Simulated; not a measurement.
# BGeH (singlet): one geometry, many settings at distance B2–H3 = 2.151 Å

Aim: run BGeH (singlet) at one geometry under a spread of methods and options, and see what each costs and gives.

The runs use an electronic-structure code, Gaussian basis; the settings change from run to run.

28 further runs of the same task are left out: 2 for a mislabelled method, 1 for a known fault of the program, 22 that didn't finish, 3 set aside as unsound or not needed.

### 1 The geometry

The geometry derives from a PBE0/def2-TZVP stationary point (not a proven minimum). One bond is set to the value named and the two fragments are kept rigid. No spin-orbit coupling is included. The filled d shell of Ge may be among the frozen orbitals whatever the setting's name suggests; the logs give the count.

3 atoms, charge 0, spin multiplicity 1.

Atoms are counted from 1 here; the program's logs count them from 0.

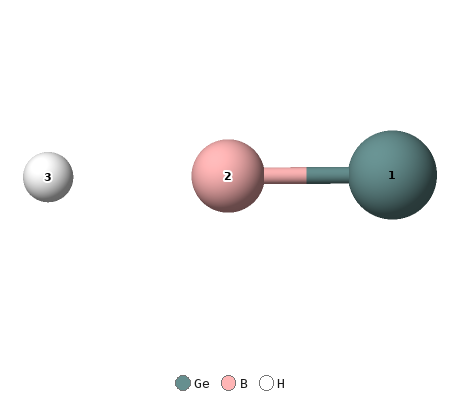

The structure; germanium teal, boron pink, hydrogen white; atoms are numbered from 1 in the order of the file.

As a file:

```mol
BGeH
  3D, bonds by distance, orders not assigned

  3  1  0  0  0  0  0  0  0  0999 V2000
    0.0000    0.0000   -2.0255 Ge  0  0
    0.0000    0.0000   -0.0627 B   0  0
    0.0000    0.0000    2.0883 H   0  0
  1  2  8  0
M  END
```

### 2 HF/def2-SVPD

in.yaml reads:

```yaml
crystal:
  periodic: [false, false, false]
  atoms:
    - {symbol: Ge, position_ang: [0.000000, 0.000000, -2.025540]}
    - {symbol: B, position_ang: [0.000000, 0.000000, -0.062730]}
    - {symbol: H, position_ang: [0.000000, 0.000000, 2.088270]}
basis:
  gaussian: {orbitals: def2-SVPD, point_charges: [{charge: 0.50, position_ang: [4.432, -0.579, -0.501]}]}
magnetization: {spin_polarized: false}
hamiltonian: {xc: hf}
output: {forces: true, orbitals: {seedname: orbitals}}
```

On the command line:

```sh
> dft run in.yaml --threads 1 --pin off --events-out ev --progress --plain --max-ram 2393MiB
```

Standard output:

```text
Functional definition: HF
  name "HF"
  cite "Fock, Z. Phys. 61, 126 (1930) doi:10.1007/BF01340294"
  parent pbe
  exchange = exact_x
  correlation = 0
647 factors; integrals over basis functions are off by at most 6.8e-4 eV
mean field evaluation 1: about -57145.1553 eV, gradient 1.0e1 eV
mean field evaluation 2: about -57145.1671 eV, gradient 1.0e1 eV
mean field evaluation 4: about -57146.2035 eV, gradient 2.3e0 eV
mean field evaluation 8: about -57146.2702 eV, gradient 3.6e-1 eV
mean field evaluation 16: about -57146.2730 eV, gradient 1.1e-5 eV
mean field evaluation 32: about -57146.1878 eV, gradient 2.1e-1 eV
mean field evaluation 64: about -57146.2514 eV, gradient 1.4e0 eV
mean field -57146.27296570 eV, -2100.0867963546 hartree, gradient 1.3e-6 eV, S^2 0.000000; 2 other end points of the search recorded, 0 dependent functions left out
the calculation of the forces begins
reference -57146.27296570 eV, -2100.0867963546 hartree; 19, 19 occupied and 47, 47 virtual orbitals, 647 factors
Total energy: -57146.27296570 eV, -2100.0867963546 hartree
Atom 0 at     0.000000     0.000000    -2.025540 Å, force     0.000914    -0.000119    -0.190072 eV/Å
Atom 1 at     0.000000     0.000000    -0.062730 Å, force     0.099497    -0.012998     4.148886 eV/Å
Atom 2 at     0.000000     0.000000     2.088270 Å, force    -0.010652     0.001391    -3.962115 eV/Å
Dipole moment:    -0.196022     0.025608    -0.253351 e Å
```

It took 1.3 s on 1 thread of Arm Neoverse V2, shared host.

### 3 MP2 on UHF/6-31G*

in.yaml reads:

```yaml
crystal:
  periodic: [false, false, false]
  atoms:
    - {symbol: Ge, position_ang: [0.000000, 0.000000, -2.025540]}
    - {symbol: B, position_ang: [0.000000, 0.000000, -0.062730]}
    - {symbol: H, position_ang: [0.000000, 0.000000, 2.088270]}
basis:
  gaussian: {orbitals: "6-31G*"}
magnetization: {spin_polarized: true, initial_magnetization: 0}
correlation: {method: mp2, electrons: outside_noble_gas}
scf: {lower_state_search: light}
output: {forces: true}
```

The command is unchanged.

Standard output, shortened:

```text
Functional definition: HF
  name "HF"
  cite "Fock, Z. Phys. 61, 126 (1930) doi:10.1007/BF01340294"
  parent pbe
[...]
481 factors; integrals over basis functions are off by at most 7.4e-4 eV
[...]
mean field -57147.43240398 eV, -2100.1294049253 hartree, gradient 2.4e-6 eV, S^2 1.653919; 25 other end points of the search recorded, 0 dependent functions left out
15 core orbitals not correlated: weight in the atoms' cores, before any rotation towards them, 0.999 or more for the frozen orbitals, at most 0.000 for the correlated occupied ones
reference -57147.43240398 eV, -2100.1294049253 hartree; 4, 4 occupied and 33, 33 virtual orbitals, 481 factors
second order -2.86252986 eV of doubles, -0.00000000 eV of singles
[...]
Total energy: -57150.29493384 eV, -2100.2346009572 hartree
Atom 0 at     0.000000     0.000000    -2.025540 Å, force     0.000000     0.000000     0.165336 eV/Å
Atom 1 at     0.000000     0.000000    -0.062730 Å, force    -0.000000    -0.000000     1.863805 eV/Å
Atom 2 at     0.000000     0.000000     2.088270 Å, force     0.000000     0.000000    -2.029142 eV/Å
Dipole moment:    -0.000000    -0.000000    -0.040133 e Å
```

It took 7 s on 1 thread of Arm Neoverse V2, shared host.

From the report: ⟨S²⟩ of the determinant 1.654 (pure singlet: 0.00). The determinant is far from a pure spin state, so its energy mixes those of several spin states (harmless only where they are near-degenerate, as at dissociation).

### 4 CISD/cc-pVDZ

in.yaml reads:

```yaml
crystal:
  periodic: [false, false, false]
  atoms:
    - {symbol: Ge, position_ang: [0.000000, 0.000000, -2.025540]}
    - {symbol: B, position_ang: [0.000000, 0.000000, -0.062730]}
    - {symbol: H, position_ang: [0.000000, 0.000000, 2.088270]}
basis:
  gaussian: {orbitals: cc-pVDZ}
correlation: {active_space: {ras: {orbitals: [4, 0, 27], electrons: 8, max_holes: 2, max_particles: 2}, fixed_orbitals: true}}
```

The command is unchanged.

Standard output:

```text
Functional definition: HF
  name "HF"
  cite "Fock, Z. Phys. 61, 126 (1930) doi:10.1007/BF01340294"
  parent pbe
  exchange = exact_x
  correlation = 0
506 factors; integrals over basis functions are off by at most 1.8e-3 eV
mean field evaluation 1: about -57151.9920 eV, gradient 1.0e1 eV
mean field evaluation 2: about -57152.0020 eV, gradient 1.0e1 eV
mean field evaluation 4: about -57153.0448 eV, gradient 1.9e0 eV
mean field evaluation 8: about -57153.1074 eV, gradient 2.9e-1 eV
mean field evaluation 16: about -57152.5665 eV, gradient 8.8e0 eV
mean field evaluation 32: about -57153.1095 eV, gradient 2.0e-6 eV
mean field -57153.10954893 eV, -2100.3380361541 hartree, gradient 6.1e-6 eV, S^2 0.000000; 4 other end points of the search recorded, 0 dependent functions left out
reference -57153.10954893 eV, -2100.3380361541 hartree; 19, 19 occupied and 27, 27 virtual orbitals, 506 factors
state -57157.90096987 eV, -2100.5141176261 hartree
Total energy: -57157.90096987 eV, -2100.5141176261 hartree
```

Wall time 1.1 s (1 thread of Arm Neoverse V2, shared host).

From the report: 4,581 determinants.

### 5 MP2 on UHF/6-31G

in.yaml reads:

```yaml
crystal:
  periodic: [false, false, false]
  atoms:
    - {symbol: Ge, position_ang: [0.000000, 0.000000, -2.025540]}
    - {symbol: B, position_ang: [0.000000, 0.000000, -0.062730]}
    - {symbol: H, position_ang: [0.000000, 0.000000, 2.088270]}
basis:
  gaussian: {orbitals: 6-31G, fitting: {mean_field: def2-universal-jkfit}}
magnetization: {spin_polarized: true, initial_magnetization: 0}
correlation: {method: mp2, electrons: outside_noble_gas}
accuracy: high
output: {forces: true}
```

Same command.

Standard output, shortened:

```text
Functional definition: HF
  name "HF"
  cite "Fock, Z. Phys. 61, 126 (1930) doi:10.1007/BF01340294"
  parent pbe
[...]
359 factors; integrals over basis functions are off by at most 1.4e-1 eV
[...]
mean field -57145.75666582 eV, -2100.0678226839 hartree, gradient 1.6e-8 eV, S^2 1.644447; 25 other end points of the search recorded, 0 dependent functions left out
15 core orbitals not correlated: weight in the atoms' cores, before any rotation towards them, 0.998 or more for the frozen orbitals, at most 0.001 for the correlated occupied ones
reference -57145.75666582 eV, -2100.0678226839 hartree; 4, 4 occupied and 21, 21 virtual orbitals, 359 factors
second order -1.77283025 eV of doubles, -0.00000000 eV of singles
[...]
Total energy: -57147.52949608 eV, -2100.1329729941 hartree
Atom 0 at     0.000000     0.000000    -2.025540 Å, force     0.000000     0.000000    -0.559955 eV/Å
Atom 1 at     0.000000     0.000000    -0.062730 Å, force    -0.000000    -0.000000     2.534230 eV/Å
Atom 2 at     0.000000     0.000000     2.088270 Å, force    -0.000000     0.000000    -1.974275 eV/Å
Dipole moment:    -0.000000     0.000000    -0.046143 e Å
```

Wall time 5 s (1 thread of Arm Neoverse V2, shared host).

From the report: ⟨S²⟩ of the determinant 1.644 (pure singlet: 0.00). The determinant is far from a pure spin state, so its energy mixes those of several spin states (harmless only where they are near-degenerate, as at dissociation).

### 6 CCSDT(Q)/B on UHF/cc-pVDZ

in.yaml reads:

```yaml
crystal:
  periodic: [false, false, false]
  atoms:
    - {symbol: Ge, position_ang: [0.000000, 0.000000, -2.025540]}
    - {symbol: B, position_ang: [0.000000, 0.000000, -0.062730]}
    - {symbol: H, position_ang: [0.000000, 0.000000, 2.088270]}
basis:
  gaussian: {orbitals: cc-pVDZ}
magnetization: {spin_polarized: true, initial_magnetization: 0}
correlation: {method: ccsdt_q_b, electrons: outside_noble_gas}
```

Same command.

Standard output, shortened:

```text
Functional definition: HF
  name "HF"
  cite "Fock, Z. Phys. 61, 126 (1930) doi:10.1007/BF01340294"
  parent pbe
[...]
856 factors; integrals over basis functions are off by at most 1.9e-7 eV
[...]
mean field -57154.55067447 eV, -2100.3909965409 hartree, gradient 2.5e-6 eV, S^2 1.644539; 34 other end points of the search recorded, 0 dependent functions left out
determinant -57154.55067447 eV, -2100.3909965409 hartree, with singles and doubles -57158.77477913 eV, -2100.5462295240 hartree
determinant -57153.90619064 eV, -2100.3673121970 hartree, with singles and doubles -57158.19485449 eV, -2100.5249176867 hartree
determinant -57153.87914781 eV, -2100.3663183914 hartree, with singles and doubles -57158.26411324 eV, -2100.5274628987 hartree
determinant -57153.59209189 eV, -2100.3557692810 hartree, with singles and doubles -57158.31726509 eV, -2100.5294161930 hartree
[...]
determinant -57153.10958390 eV, -2100.3380374391 hartree, with singles and doubles -57158.45691982 eV, -2100.5345484099 hartree
determinant -57153.99665567 eV, -2100.3706367254 hartree, with singles and doubles -57158.92332826 eV, -2100.5516886037 hartree
15 core orbitals not correlated: weight in the atoms' cores, before any rotation towards them, 0.999 or more for the frozen orbitals, at most 0.000 for the correlated occupied ones
reference -57154.55067447 eV, -2100.3909965409 hartree; 4, 4 occupied and 27, 27 virtual orbitals, 856 factors
second order -2.94211737 eV of doubles, -0.00000000 eV of singles
cycle   1  -3.50631610 eV  change   -5.6e-1 eV  update   1.0e-1
[...]
cycle  36  -4.91437774 eV  change    8.2e-7 eV  update   3.1e-7
perturbative correction -0.11873824 eV, -0.0043635497 hartree
WARN: the results are in doubt because among natural orbitals full CI differs from the method by +0.698 eV
Total energy: -57159.58379044 eV, -2100.5759601414 hartree
In doubt: among natural orbitals full CI differs from the method by +0.698 eV
```

It took 39 s on 1 thread of Arm Neoverse V2, shared host.

From the report: ⟨S²⟩ of the determinant 1.645 (pure singlet: 0.00); correlation -5.0331 eV; T1 0.121; largest double amplitude 0.77. The determinant is far from a pure spin state, so its energy mixes those of several spin states (harmless only where they are near-degenerate, as at dissociation). The program marks this result as in doubt; its last lines say why.

### 7 All runs side by side

 † marks a result that the program doubts.

| level | correlated | functions | energy (eV) | time |
| --- | --- | --- | --- | --- |
| HF/def2-SVPD (beside a point charge) |  | 66 | -57146.2730 | 1.3 s |
| MP2 on UHF/6-31G* | outside noble gas | 52 | -57150.2949 | 7 s |
| CISD/cc-pVDZ | outside noble gas | 46 | -57157.9010 | 1.1 s |
| MP2 on UHF/6-31G | outside noble gas | 40 | -57147.5295 | 5 s |
| CCSDT(Q)/B on UHF/cc-pVDZ † | outside noble gas | 46 | -57159.5838 | 39 s |

### 8 Outcome

| quantity | value |
| --- | --- |
| runs | 5 |
| quickest | CISD/cc-pVDZ, 1.1 s |
| slowest | CCSDT(Q)/B on UHF/cc-pVDZ †, 39 s |

**Reading.** Total energies in different bases, with other cores or another treatment of relativity can't be set against each other. CCSDT(Q)/B on UHF/cc-pVDZ † took 34 times as long as CISD/cc-pVDZ; the jobs differ in more than the method.
